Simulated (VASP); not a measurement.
# TiSb: crystal structure

TiSb in the hexagonal space group P6₃/mmc; a = 3.989 Å and c = 6.190 Å. Cell and atoms were relaxed with PBEsol in VASP.

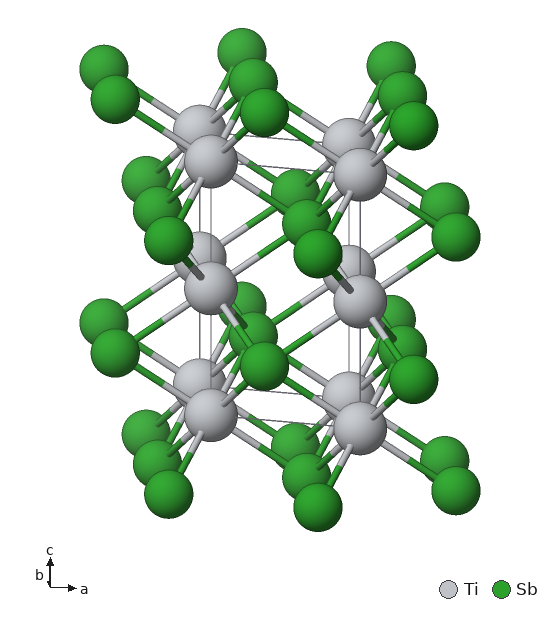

Atoms beyond the cell are drawn where they complete the neighbours of those inside.

Around each Ti lie six Sb, at the corners of an octahedron, 2.77 Å away. The TiSb₆ octahedra share faces, edges and corners with one another. Each Sb is bound to six Ti. Taken together, the bonds run through the whole crystal in three dimensions.

The conventional cell holds 2 formula units in 85.3 Å³, which makes a density of 6.60 g/cm³.

The run (VASP, cell relaxation, PBEsol, TiSb, 4 atoms, k-mesh 14×14×8, cutoff 520 eV) took 5.4 min on 4 MPI ranks of Intel Xeon Platinum 8259CL at 2.50GHz (Skylake/Cascade Lake), shared host.
